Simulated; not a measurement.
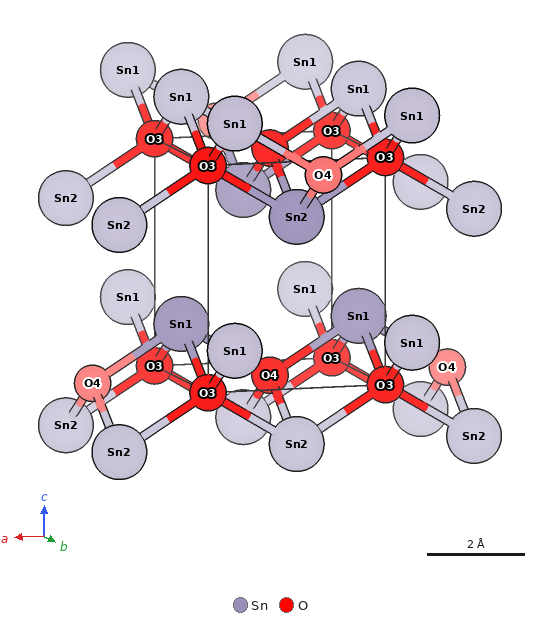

Figure 1. The structure (ball-and-stick view of the cell of the calculation, seen at an oblique angle; neighbours outside the cell are drawn fainter; atoms are numbered from 1 in the order of the input). An atom can appear more than once, as a periodic image. Near neighbours in the periodic cell (some may lie outside the picture): Sn has 4 O at 2.24 Å; O has 4 Sn at 2.24 Å.

## Single-point calculation, with input and output: SnO

The run: single-point calculation of SnO (P4/nmm, 4 atoms in the cell). Method and program: DFT, PBE, plane waves, PAW, no spin polarisation.

The structure derives from an entry of the Crystallography Open Database. Figures and captions count atoms from 1; the log counts them from 0 in places.

### Input
```yaml
crystal:
  lattice:
    - [3.833686227783, 8.887625849276e-35, 0.0]
    - [8.887625849276e-35, 3.833686227783, 0.0]
    - [0.0, 0.0, 4.756391515103]
  atoms:
    - { symbol: Sn, position: [1.582990561843e-36, 0.5, 0.2436779414694] }
    - { symbol: Sn, position: [0.5, 1.336382355046e-51, 0.7563220585306] }
    - { symbol: O, position: [-1.582990561843e-36, 0.0, 1.194745432468e-34] }
    - { symbol: O, position: [0.5, 0.5, -1.194745432468e-34] }
basis:
  ecutwfc: 420
  ecutrho_ratio: 4
kpoints:
  mp_grid: { grid: [6, 6, 6] }
hamiltonian:
  xc: pbe
scf:
  occupations: { method: gaussian, width: 0.05 }
  convergence: { dr2_threshold: 1.0e-05 }
output:
  forces: true
  stress: true
```

Command:
```bash
dft run input.yaml --threads 4 --pin off --max-ram 8192MiB --backend cpu --events-out ev --progress --plain --runs-dir out
```

### Log
```
Warning: scf.convergence.dr2_threshold = 1e-5 eV is looser than this run's default, which is 1e-7 eV or tighter. The error in the forces grows as the threshold's square root, so leave the key out unless less accurate forces are enough
Warning: output.stress: scf.convergence.dr2_threshold = 1e-5 eV is looser than the 4e-10 eV advised for a printed stress (1e-10 eV for each atom of the cell: 4). What an SCF threshold leaves in a stress goes as its square root, and in the free energy as the threshold itself, and one threshold admits the most on a small cell: of the crystals measured, under no hybrid functional and no lock of the moments, on runs that ended without the residual-converged pass, on stresses that held no estimate of that error, the worst erred by over 100 MPa in a component at 1e-7 eV an atom and by under 5 at 1e-10. Set scf.convergence.dr2_threshold to 4e-10 eV or tighter. The threshold is an SCF's pass mark: one that does not reach it within its budget of iterations ends unconverged, or closes short of it on a stop that the run arms, and scf.convergence.dr2_threshold's page says what that costs each kind of run
Engine: dft, aarch64-unknown-linux-gnu
Pseudopotentials: kind: paw
Pseudopotential: Sn, paw, valence charge 14, recommended cutoff 420 eV (normal), Sn.paw
Pseudopotential: O, paw, valence charge 6, recommended cutoff 420 eV (normal), O.paw
Functional definition: PBE
  parameter kappa = 0.804
  parameter beta = 0.06672455060314922
  exchange = pbe_x(kappa = kappa, mu = beta*pi^2/3)
  correlation = pbe_c(beta = beta)
Crystal: 4 atoms, lattice volume = 69.905 Å³
Basis set: ecut = 420 eV, 1359 PW (Γ), exchange–correlation on 54×54×64 points (8 copies of the dense FFT grid, shifted against one another)
Bands: 24, of which v1, the nominal top of the filled ones, is band 20 counted from 1 (19 counted from 0)
Symmetry: 16 space group operations
Space group: P4/nmm (ITA 129), of the structure as read, at distance tolerance 4.1e-5 Å
k-points: 40 of 216
Non-local potential: Sn, projectors of the file, l = 0: 2, l = 1: 2, l = 2: 2, l = 3: 2
Non-local potential: O, projectors of the file, l = 0: 2, l = 1: 2, l = 2: 1
PAW form: soft (Blöchl's): semilocal exchange-correlation on the pseudo side does not see the compensation charge
PAW one-centre angular grid: Sn, 590 points (default); XC on 64 Gauss nodes
PAW one-centre angular grid: O, 110 points (default); XC on 64 Gauss nodes
Initial density: superposition of atomic densities (neutral atoms: chi_scale 0, normalization atom), corrected by the library's trained network
Initial wavefunctions: pseudopotential atomic-orbital guess
Functional: x = pbe(κ = 0.804, μ = 0.2195149727645171), c = pbe(β = 0.06672455060314922)
SCF iter   1: F=—  HF=-13183.367665 eV  |F-HF|=—  |Δ(HF+E_count)|=         —  Δρ=1.65e-3  dr2=7.12e-4  ethr=1.77e-3  ⟨swp⟩=6.0  Hψ=4479  notcnv=0
preconditioner: auto → Resta (q_TF=auto, 2.486 Å⁻¹)  ε∞=3.4  [insulator: Δε(μ)=0.074 eV  Ē_g=18.040 eV  σ=0.050 eV  W_gap=0.54  n_scr=18 (ndim 8)  ℏωp=28.1 eV  f_vac=0.014  D(μ)=0.35/eV (n_scr^D=0)  ε∞_Penn≈3.4]
SCF iter   2: F=—  HF=-13183.367330 eV  |F-HF|=—  |Δ(HF+E_count)|=   3.35e-4  Δρ=9.06e-4  dr2=3.53e-4  ethr=1.78e-6  ⟨swp⟩=2.1  Hψ=2111  notcnv=0
SCF iter   3: F=—  HF=-13183.367589 eV  |F-HF|=—  |Δ(HF+E_count)|=   2.59e-4  Δρ=4.75e-4  dr2=8.69e-5  ethr=8.83e-7  ⟨swp⟩=3.0  Hψ=1775  notcnv=0
SCF iter   4: F=—  HF=-13183.367658 eV  |F-HF|=—  |Δ(HF+E_count)|=   6.89e-5  Δρ=1.55e-4  dr2=1.16e-5  ethr=2.17e-7  ⟨swp⟩=2.0  Hψ=1362  notcnv=0
iter 5 did not close the SCF: its close was put off for the readings that it lacked (scf_convergence_deferred on its scf_iter line)
SCF iter   5: F=-13183.367656 eV  HF=-13183.367657 eV  |F-HF|=7.24e-7  |Δ(HF+E_count)|=   1.16e-6  Δρ=6.91e-5  dr2=3.28e-6  ethr=2.89e-8  ⟨swp⟩=2.0  Hψ=1752  notcnv=0
SCF iter   6: F=-13183.367658 eV  HF=-13183.367658 eV  |F-HF|=4.03e-8  |Δ(HF+E_count)|=   7.41e-7  Δρ=1.14e-5  dr2=9.09e-8  ethr=8.19e-9  ⟨swp⟩=3.0  Hψ=3497  notcnv=0
SCF 1 converged in 6 iterations: F = -13183.367658 eV  dr2 = 9.09e-8
  greatest PAW one-centre occupation: 0.993 electrons in one spin orbital (limit 2), on the Sn atom at site 1 (counted from 0), in its partial waves of l = 2
SCF converged after 6 iterations
Free energy (F): -13183.367658 eV
Harris-Foulkes:  -13183.367658 eV  (|F-HF|=4.03e-8)
Internal energy: -13183.367226 eV  (E = F + TS)
E sigma→0 (E₀):  -13183.367442 eV
Entropy (-TS):   -0.000432 eV (-0.108 meV/atom)
Fermi energy:    9.926152 eV
--- Per-component energies (eV) ---
  E_band       = -182.497110
  E_kinetic    = 723.558058
  E_local      = -2604.953450  (includes V_loc(G=0)·N_el)
  E_nonlocal   = 32.069196
  E_hartree    = 1414.681284
  E_xc         = -912.887362
  E_vxc        = -380.543299  (∫ρ·V_xc dr)
  E_paw        = -8588.994950  (= ΣΔE_a)
  E_vpaw       = -781.999795  (= ΣTr[D̂ρ^β])
  E_aug_tail   = 0.004794  (compensation charges beyond the density's cutoff)
  E_ewald      = -3246.844796
  E_smearing   = -0.000432  (= −TS)
  E_closure    = 0.000000  (closes the sum)
  Σ components = -13183.367658   (vs F -13183.367658, Δ=0.00e0)
--- Forces (eV/Å), atoms counted from 1 ---
  atom   1  Sn     0.00000000     0.00000000     0.00388650
  atom   2  Sn     0.00000000     0.00000000    -0.00388650
  atom   3  O      0.00000000     0.00000000    -0.00000000
  atom   4  O      0.00000000     0.00000000     0.00000000
  max |Σ_I F_I| component: 1.67e-16 eV/Å
--- Stress (GPa, compression-positive) ---
        2.279266       0.000000       0.000000
        0.000000       2.279266       0.000000
        0.000000       0.000000       2.263086
  P = ⅓ Tr σ = 2.2739 GPa (22.739 kbar)
```

### Summary

```csv
quantity,value
outcome,converged
space group (tolerance 0.01 Å),P4/nmm (129)
electrons treated,40
free energy,−13183.3677 eV
Fermi energy,9.926 eV
pressure,2.27 GPa
largest force (length of the vector),0.004 eV/Å
hardware,"4 threads of Arm Neoverse V2, 24 GiB of memory available, shared host"
wall time,0.81 s (CPU time 2.9 s)
peak memory,0.32 GiB
```

### Notes

Settings chosen away from the usual ones: scf.convergence.dr2_threshold = 1e-05. These settings are looser than, or depart from, a standard set-up, so the numbers are not reference values for this system. The program warns: the SCF threshold is loose for the printed forces; the SCF threshold is looser than advised for the printed stress.
